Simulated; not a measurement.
# Geometry relaxation, with input and output: Ta$_{4}$F (part 1 of 2)

The run: geometry relaxation of Ta$_{4}$F (slab, 5 atoms in the cell). Method and program: DFT LDA, scalar-relativistic, plane waves, PAW, PAW set soft_1, no spin polarisation.

The structure derives from an entry of the Crystallography Open Database. The input holds or restrains some coordinates. Forces given for the steps count only the free coordinates.

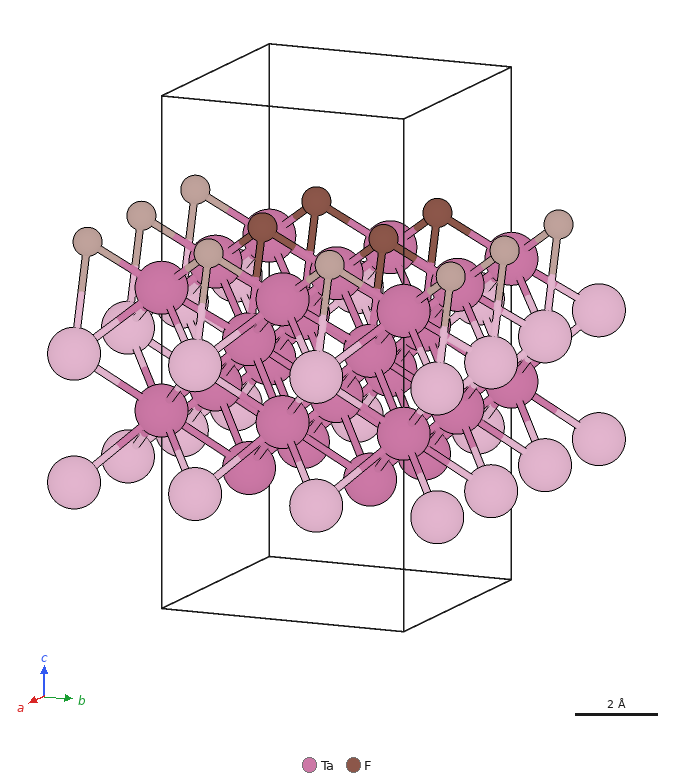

**Figure 1.** The input geometry (ball-and-stick view of the 2 × 2 repeat of the cell, with the vacuum cut short, seen slightly off an axis; neighbours outside the cell are drawn fainter). An atom can appear more than once, as a periodic image. Near neighbours in the periodic cell (some may lie outside the picture): Ta has 4 Ta at 2.82 Å; Ta has 8 Ta at 2.81 to 2.82 Å; Ta has 1 F at 2.77 Å and 8 Ta at 2.73 to 2.81 Å; Ta has 2 F at 2.16 Å and 4 Ta at 2.73 Å; F has 3 Ta at 2.16 to 2.77 Å.

The input:
```yaml
crystal:
  lattice:
    - [3.2528501167, 0.0, 0.0]
    - [0.0, 3.2528501167, 0.0]
    - [0.0, 0.0, 20.2133955742]
  atoms:
    - { symbol: Ta, position: [0.5, 0.5, 0.1978885727] }
    - { symbol: Ta, position: [0.0, 0.0, 0.2783513061] }
    - { symbol: Ta, position: [0.5, 0.5, 0.3580225065] }
    - { symbol: Ta, position: [0.0, 0.0, 0.4310703534] }
    - { symbol: F, position: [0.25, 0.5, 0.4890825335] }
basis:
  ecutwfc: 420
kpoints:
  mp_grid: { grid: [8, 8, 1] }
hamiltonian:
  xc: lda
  pseudopotentials: { kind: paw, paw: { folder: soft_1 } }
scf:
  occupations: { method: gaussian, width: 0.1 }
output:
  forces: true
  eigenvalues: true
  write_density: true
  write_potential: true
  elf: true
  volumetric_format: npy
relax:
  adjacent_minimum: "off"
  f_tol: 0.025
  max_steps: 16
  constraints: [{ sites: [0, 1, 2, 3] }, { sites: [4], fix: xy }]
efield:
  axis: 3
  dipole_correction: true
  ramp_width: 0.04
```

Run on 1 thread of Arm Neoverse N1, 24 GiB of memory available, shared host.

Command:
```bash
dft run input.yaml --threads 1 --pin off --max-ram 3072MiB --backend cpu --events-out ev --progress --plain --runs-dir out
```

What the program printed:
```
Warning: [file] the record states the generating functional pbe (its physics header spells it `PBE`), which answers neither for hamiltonian.xc's functional nor for the lda family's — results may be inconsistent (PPs are generated against a specific XC)
Warning: [file] the record states the generating functional pbe (its physics header spells it `PBE`), which answers neither for hamiltonian.xc's functional nor for the lda family's — results may be inconsistent (PPs are generated against a specific XC)
Engine: dft, aarch64-unknown-linux-gnu
Pseudopotentials: kind: paw
Pseudopotential: Ta, paw, valence charge 13, recommended cutoff 420 eV (normal), [file]
Pseudopotential: F, paw, valence charge 7, recommended cutoff 420 eV (normal), [file]
Functional definition: SPW92
  exchange = slater_x
  correlation = pw_c
Crystal: 5 atoms, lattice volume = 213.879 Å³
Basis set: ecut = 420 eV, 4243 PW (Γ)
Bands: 36, of which v1, the nominal top of the filled ones, is band 30 counted from 1 (29 counted from 0)
Symmetry: 2 space group operations
Space group: Pm (ITA 6), of the structure as read, at distance tolerance 6.0e-5 Å
k-points: 25 of 64 (time reversal used)
Non-local potential: Ta, projectors of the file, l = 0: 3, l = 1: 2, l = 2: 2, l = 3: 1
Non-local potential: F, projectors of the file, l = 0: 2, l = 1: 2, l = 2: 1
PAW form: soft (Blöchl's): semilocal exchange-correlation on the pseudo side does not see the compensation charge
PAW frozen core: Ta, regenerated for the run's functional, and the local potential with it (the file was generated under x = pbe(κ = 0.804, μ = 0.2195149727645171), c = pbe(β = 0.06672455060314922))
PAW frozen core: F, regenerated for the run's functional, and the local potential with it (the file was generated under x = pbe(κ = 0.804, μ = 0.2195149727645171), c = pbe(β = 0.06672455060314922))
PAW one-centre angular grid: Ta, 590 points (default); XC on 64 Gauss nodes
PAW one-centre angular grid: F, 110 points (default); XC on 64 Gauss nodes
Initial density: superposition of atomic densities (neutral atoms: chi_scale 0, normalization atom)
Initial wavefunctions: pseudopotential atomic-orbital guess
Functional: x = slater, c = lda
SCF iter   1: F=—  HF=-39529.125756 eV  |F-HF|=—  |Δ(HF+E_count)|=         —  Δρ=5.20e-2  dr2=4.28e1  ethr=3.10e-3  p=0.000 e·Å  D=5.77e-8 V/Å  ΔV_dip=-0.00 eV  dr2_dipole=3.21e0  V_vac-E_F(+/−)=7.45/7.45 eV  ⟨swp⟩=9.4  Hψ=4679  notcnv=0
efield: sawtooth ramp at fractional position 0.8235 (placed from the atoms, in the widest stretch of the axis that holds none; the zero of the levels goes with the place), width 0.0400; the density the first Hamiltonian is built on has a dipole p = 0.000 e·Å; the dipole correction subtracts the counter field D = 5.77e-8 V/Å, which shifts the + side's vacuum level by -0.00 eV against the − side's; the planar-averaged density in the ramp window peaks in size at 1.8e-6 e/Å³
preconditioner: auto → LDOS  [metal: Δε(μ)=0.074 eV  Ē_g=5.643 eV  σ=0.100 eV  W_gap=0.36  n_scr=42 (ndim 8)  ℏωp=12.7 eV  f_vac=0.547  D(μ)=4.49/eV (n_scr^D=16)  β→1.0]
SCF iter   2: F=—  HF=-39529.670629 eV  |F-HF|=—  |Δ(HF+E_count)|=   5.45e-1  Δρ=7.38e-2  dr2=1.24e2  ethr=3.10e-3  p=-0.195 e·Å  D=-1.65e-1 V/Å  ΔV_dip=3.34 eV  dr2_dipole=3.25e1  V_vac-E_F(+/−)=3.35/0.01 eV  ⟨swp⟩=7.8  Hψ=3413  notcnv=0  defer=31  recentre
SCF iter   3: F=—  HF=-39524.983481 eV  |F-HF|=—  |Δ(HF+E_count)|=    4.69e0  Δρ=2.08e-2  dr2=8.77e0  ethr=3.10e-3  p=-0.043 e·Å  D=-3.60e-2 V/Å  ΔV_dip=0.73 eV  dr2_dipole=5.95e-1  V_vac-E_F(+/−)=5.71/4.99 eV  ⟨swp⟩=6.0  Hψ=2821  notcnv=0  defer=21
SCF iter   4: F=—  HF=-39524.355875 eV  |F-HF|=—  |Δ(HF+E_count)|=   6.28e-1  Δρ=6.83e-3  dr2=9.74e-1  ethr=3.10e-3  p=-0.059 e·Å  D=-5.03e-2 V/Å  ΔV_dip=1.02 eV  dr2_dipole=4.63e-1  V_vac-E_F(+/−)=4.51/3.50 eV  ⟨swp⟩=4.8  Hψ=1668  notcnv=0  defer=23
SCF iter   5: F=—  HF=-39524.334655 eV  |F-HF|=—  |Δ(HF+E_count)|=   2.12e-2  Δρ=4.53e-3  dr2=7.56e-1  ethr=1.65e-3  p=-0.041 e·Å  D=-3.47e-2 V/Å  ΔV_dip=0.70 eV  dr2_dipole=2.63e-1  V_vac-E_F(+/−)=4.31/3.61 eV  ⟨swp⟩=1.6  Hψ=941  notcnv=0  defer=22
SCF iter   6: F=—  HF=-39524.302240 eV  |F-HF|=—  |Δ(HF+E_count)|=   3.24e-2  Δρ=1.75e-3  dr2=1.14e-1  ethr=1.28e-3  p=-0.021 e·Å  D=-1.81e-2 V/Å  ΔV_dip=0.37 eV  dr2_dipole=3.83e-2  V_vac-E_F(+/−)=4.33/3.96 eV  ⟨swp⟩=1.6  Hψ=924  notcnv=0  defer=21
SCF iter   7: F=—  HF=-39524.296101 eV  |F-HF|=—  |Δ(HF+E_count)|=   6.14e-3  Δρ=3.67e-4  dr2=1.84e-3  ethr=1.93e-4  p=-0.006 e·Å  D=-5.44e-3 V/Å  ΔV_dip=0.11 eV  dr2_dipole=1.27e-5  V_vac-E_F(+/−)=4.36/4.25 eV  ⟨swp⟩=2.0  Hψ=1098  notcnv=0  defer=22
SCF iter   8: F=—  HF=-39524.296232 eV  |F-HF|=—  |Δ(HF+E_count)|=   1.31e-4  Δρ=1.06e-4  dr2=1.02e-4  ethr=3.12e-6  p=-0.002 e·Å  D=-1.79e-3 V/Å  ΔV_dip=0.04 eV  dr2_dipole=2.77e-5  V_vac-E_F(+/−)=4.33/4.29 eV  ⟨swp⟩=2.4  Hψ=1231  notcnv=0  defer=22
SCF iter   9: F=—  HF=-39524.296235 eV  |F-HF|=—  |Δ(HF+E_count)|=   2.36e-6  Δρ=3.81e-5  dr2=2.74e-5  ethr=1.73e-7  p=-0.002 e·Å  D=-1.86e-3 V/Å  ΔV_dip=0.04 eV  dr2_dipole=7.22e-6  V_vac-E_F(+/−)=4.33/4.29 eV  ⟨swp⟩=2.0  Hψ=1145  notcnv=0  defer=22
SCF iter  10: F=-39524.296233 eV  HF=-39524.296236 eV  |F-HF|=3.17e-6  |Δ(HF+E_count)|=   1.21e-6  Δρ=1.26e-5  dr2=2.68e-6  ethr=2.65e-8  p=-0.002 e·Å  D=-1.76e-3 V/Å  ΔV_dip=0.04 eV  dr2_dipole=7.50e-7  V_vac-E_F(+/−)=4.33/4.30 eV  ⟨swp⟩=25.2  Hψ=9976  notcnv=0
SCF 1 converged in 10 iterations: F = -39524.296233 eV  dr2 = 2.68e-6
  greatest PAW one-centre occupation: 0.999 electrons in one spin orbital (limit 2), on the Ta atom at site 1 (counted from 0), in its partial waves of l = 0
relax step   1: F+E_penalty+E_count = -39524.29623266 eV  Δ(F+E_penalty+E_count) = +0.000e0 eV  max|allowed force component| = 9.043e-1 eV/Å  Δτ_max = 0.0000 Å  (10 SCF iters, dr2 threshold 1.56e-5 eV, accepted)
Initial density: handed on by an earlier stage of this run
Initial wavefunctions: those handed on with the density
iter 1 solved again at ethr=3.58e-4 eV; its pass at ethr=3.10e-3 eV (dr2=2.11e-1 eV) is discarded
SCF iter   1: F=—  HF=-39524.371898 eV  |F-HF|=—  |Δ(HF+E_count)|=         —  Δρ=4.22e-3  dr2=2.20e-1  ethr=3.58e-4  p=-0.002 e·Å  D=-1.76e-3 V/Å  ΔV_dip=0.04 eV  dr2_dipole=1.12e-1  V_vac-E_F(+/−)=4.37/4.33 eV  ⟨swp⟩=1.8  Hψ=3075  notcnv=0  defer=19
efield: sawtooth ramp at fractional position 0.8235 (handed on by an earlier solve), width 0.0400; the density the first Hamiltonian is built on has a dipole p = -0.002 e·Å; the dipole correction subtracts the counter field D = -1.76e-3 V/Å, which shifts the + side's vacuum level by +0.04 eV against the − side's; the planar-averaged density in the ramp window peaks in size at 5.2e-6 e/Å³
preconditioner: auto → LDOS  [metal: Δε(μ)=0.002 eV  Ē_g=4.828 eV  σ=0.100 eV  W_gap=0.01  n_scr=42 (ndim 8)  ℏωp=12.7 eV  f_vac=0.554  D(μ)=5.38/eV (n_scr^D=32)  β→1.0]
SCF iter   2: F=—  HF=-39524.348315 eV  |F-HF|=—  |Δ(HF+E_count)|=   2.36e-2  Δρ=2.02e-3  dr2=1.11e-2  ethr=3.58e-4  p=-0.040 e·Å  D=-3.35e-2 V/Å  ΔV_dip=0.68 eV  dr2_dipole=1.97e-3  V_vac-E_F(+/−)=4.98/4.30 eV  ⟨swp⟩=2.5  Hψ=1336  notcnv=0  defer=19
SCF iter   3: F=—  HF=-39524.347908 eV  |F-HF|=—  |Δ(HF+E_count)|=   4.07e-4  Δρ=7.86e-4  dr2=2.89e-3  ethr=1.88e-5  p=-0.037 e·Å  D=-3.16e-2 V/Å  ΔV_dip=0.64 eV  dr2_dipole=4.02e-4  V_vac-E_F(+/−)=4.93/4.29 eV  ⟨swp⟩=3.0  Hψ=1480  notcnv=0  defer=21
SCF iter   4: F=—  HF=-39524.347383 eV  |F-HF|=—  |Δ(HF+E_count)|=   5.25e-4  Δρ=2.29e-4  dr2=1.57e-4  ethr=4.90e-6  p=-0.041 e·Å  D=-3.48e-2 V/Å  ΔV_dip=0.70 eV  dr2_dipole=2.53e-7  V_vac-E_F(+/−)=4.99/4.29 eV  ⟨swp⟩=2.6  Hψ=1388  notcnv=0  defer=21
SCF iter   5: F=—  HF=-39524.347415 eV  |F-HF|=—  |Δ(HF+E_count)|=   3.18e-5  Δρ=8.63e-5  dr2=5.15e-5  ethr=2.65e-7  p=-0.041 e·Å  D=-3.50e-2 V/Å  ΔV_dip=0.71 eV  dr2_dipole=8.03e-7  V_vac-E_F(+/−)=5.00/4.29 eV  ⟨swp⟩=3.1  Hψ=1662  notcnv=0  defer=21
SCF iter   6: F=-39524.347420 eV  HF=-39524.347417 eV  |F-HF|=2.50e-6  |Δ(HF+E_count)|=   2.54e-6  Δρ=5.45e-5  dr2=1.06e-5  ethr=8.66e-8  p=-0.042 e·Å  D=-3.52e-2 V/Å  ΔV_dip=0.71 eV  dr2_dipole=2.94e-7  V_vac-E_F(+/−)=5.01/4.29 eV  ⟨swp⟩=21.7  Hψ=9293  notcnv=0
SCF 2 converged in 6 iterations: F = -39524.347420 eV  dr2 = 1.06e-5
  Residual-converged pass: ⟨swp⟩=1.0  Hψ=1000  notcnv=0  max |occ|·‖R‖ = 7.1e-9 eV (tolerance 1.0e-8 eV)  dr2=1.06e-5  dr2_onsite=1.50e-7  max |Δocc| = 2.4e-10
relax step   2: F+E_penalty+E_count = -39524.34741966 eV  Δ(F+E_penalty+E_count) = -5.119e-2 eV  max|allowed force component| = 5.550e-4 eV/Å  Δτ_max = 0.1143 Å  (6 SCF iters, dr2 threshold 5.11e-5 eV, accepted)
iter 1 solved again at ethr=1.79e-8 eV; its pass at ethr=3.10e-3 eV (dr2=1.06e-5 eV) is discarded
SCF iter   1: F=—  HF=-39524.347417 eV  |F-HF|=—  |Δ(HF+E_count)|=         —  Δρ=5.45e-5  dr2=1.06e-5  ethr=1.79e-8  p=-0.042 e·Å  D=-3.52e-2 V/Å  ΔV_dip=0.71 eV  dr2_dipole=2.94e-7  V_vac-E_F(+/−)=5.01/4.29 eV  ⟨swp⟩=1.0  Hψ=2400  notcnv=0
efield: sawtooth ramp at fractional position 0.8235 (handed on by an earlier solve), width 0.0400; the density the first Hamiltonian is built on has a dipole p = -0.042 e·Å; the dipole correction subtracts the counter field D = -3.52e-2 V/Å, which shifts the + side's vacuum level by +0.71 eV against the − side's; the planar-averaged density in the ramp window peaks in size at 5.2e-6 e/Å³
preconditioner: auto → LDOS  [metal: Δε(μ)=0.019 eV  Ē_g=4.758 eV  σ=0.100 eV  W_gap=0.10  n_scr=42 (ndim 8)  ℏωp=12.7 eV  f_vac=0.554  D(μ)=5.50/eV (n_scr^D=40)  β→1.0]
SCF iter   2: F=—  HF=-39524.347426 eV  |F-HF|=—  |Δ(HF+E_count)|=   9.21e-6  Δρ=2.70e-5  dr2=3.08e-6  ethr=1.79e-8  p=-0.042 e·Å  D=-3.53e-2 V/Å  ΔV_dip=0.71 eV  dr2_dipole=1.96e-7  V_vac-E_F(+/−)=5.01/4.29 eV  ⟨swp⟩=2.0  Hψ=1517  notcnv=0
SCF iter   3: F=—  HF=-39524.347427 eV  |F-HF|=—  |Δ(HF+E_count)|=   3.11e-7  Δρ=1.02e-5  dr2=8.63e-7  ethr=5.22e-9  p=-0.042 e·Å  D=-3.53e-2 V/Å  ΔV_dip=0.71 eV  dr2_dipole=4.52e-8  V_vac-E_F(+/−)=5.01/4.29 eV  ⟨swp⟩=2.0  Hψ=1516  notcnv=0
SCF iter   4: F=—  HF=-39524.347427 eV  |F-HF|=—  |Δ(HF+E_count)|=   3.37e-7  Δρ=7.10e-6  dr2=1.18e-7  ethr=1.46e-9  p=-0.042 e·Å  D=-3.53e-2 V/Å  ΔV_dip=0.71 eV  dr2_dipole=8.13e-9  V_vac-E_F(+/−)=5.01/4.29 eV  ⟨swp⟩=2.0  Hψ=1179  notcnv=0
SCF iter   5: F=-39524.347427 eV  HF=-39524.347427 eV  |F-HF|=1.31e-9  |Δ(HF+E_count)|=   1.64e-7  Δρ=1.07e-6  dr2=7.84e-9  ethr=1.69e-10  p=-0.042 e·Å  D=-3.53e-2 V/Å  ΔV_dip=0.71 eV  dr2_dipole=1.42e-9  V_vac-E_F(+/−)=5.01/4.29 eV  ⟨swp⟩=13.0  Hψ=7011  notcnv=0
SCF 3 converged in 5 iterations: F = -39524.347427 eV  dr2 = 7.84e-9
relax step   3: F+E_penalty+E_count = -39524.34742719 eV  Δ(F+E_penalty+E_count) = -7.530e-6 eV  max|allowed force component| = 2.155e-3 eV/Å  Δτ_max = 0.0000 Å  (5 SCF iters, accepted)
```

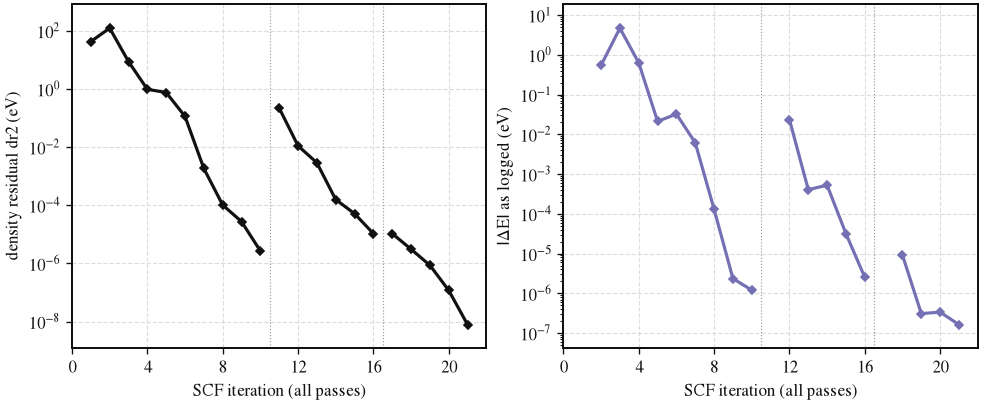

**Figure 2.** Convergence of the self-consistent field: density residual dr2 and size of the energy change against the SCF iteration. The dotted lines part the SCF passes of the relaxation: geometry steps, rejected trials and re-solves on a re-selected basis. The passes take 10, 6 and 5 iterations.

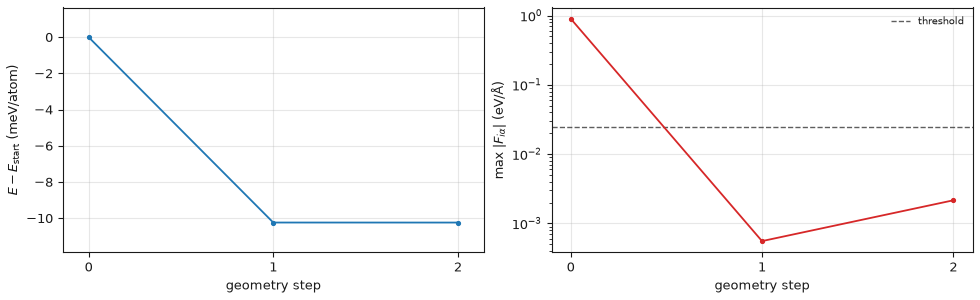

**Figure 3.** Progress of the restrained relaxation, step by step (the first geometry is step 0 here and step 1 in the log).

Run time: the LDA relaxation behind this (5 atoms in its input) needed 1.7 min (wall time) on one thread of Arm Neoverse N1. The machine was shared with other jobs. The program was a development build.
